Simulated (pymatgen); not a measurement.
# X-ray and neutron powder patterns of Al₂ZnSe₄

Al₂ZnSe₄ in the cubic space group Fd3̄m, with a = 10.565 Å (computed by DFT). Both patterns were computed from this one structure by kinematic theory, for X-rays of 0.3542 Å and neutrons of 1 Å (nuclear scattering alone). The axis Q = 4π sin θ/λ doesn’t depend on the wavelength, so lines of the same planes stand at the same place.

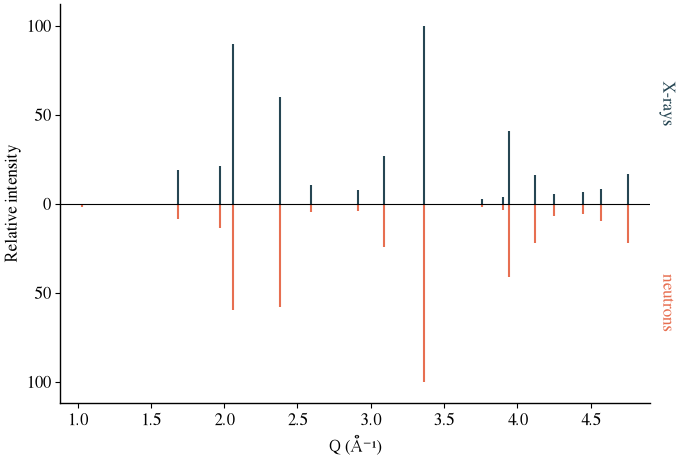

(440), at d = 1.868 Å, is the strongest line with both in the range shown. (222) goes from 89 % with X-rays to 60 % with neutrons. X-rays scatter from electrons, so Se with 34 of them outweighs Al with 13, and the atoms' scattering falls off towards high Q. Neutrons scatter from nuclei, without such a fall-off, and with scattering lengths that have nothing to do with the number of electrons: 8.0 fm for Se, 5.7 fm for Zn and 3.4 fm for Al. The X-ray pattern was computed with the atoms at rest, the neutron pattern with B factors of 0.6 to 0.9 Å². Both patterns are scaled to their strongest line in the range shown; lines under about 0.5 % are missing. The structure is taken as given: this run doesn't tell whether it is the form that the compound takes at room conditions.

Wall times of the underlying runs (pymatgen, Al2ZnSe4), all on 1 thread of Arm Neoverse N1, shared host:

| run | wall time |
| --- | --- |
| X-ray powder pattern | 2.6 s |
| neutron powder pattern | 2.6 s |
